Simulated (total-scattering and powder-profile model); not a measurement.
# In₅AgSe₈: how vibrations blur the distances

In₅AgSe₈ in the tetragonal space group P4̄2m; a = 5.793 Å and c = 11.622 Å. G(r) was computed for neutrons from the same positions with three strengths of thermal motion, and cut at Q = 25 Å⁻¹.

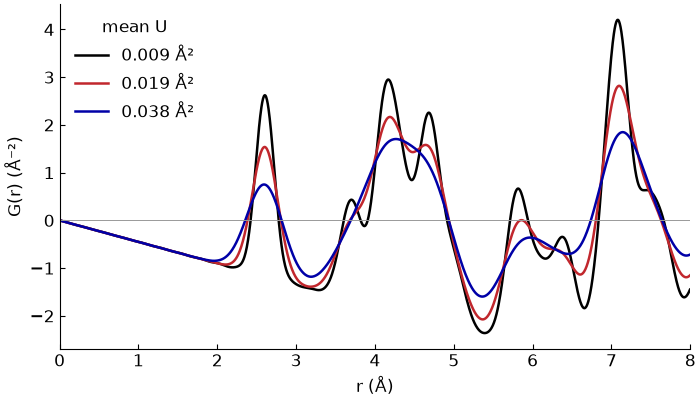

The highest peak shown, at 7.08 Å, sinks from 4.2 to 1.8 Å⁻² as the mean square displacement of the atoms (along one direction) goes from 0.009 to 0.038 Å². A pair's distance spreads by the displacements of both atoms, so its peak has the variance Uᵢ + Uⱼ; the number of pairs, and with it the area, stays. The model lets near neighbours move partly together, which keeps the first peaks sharper than the far ones.
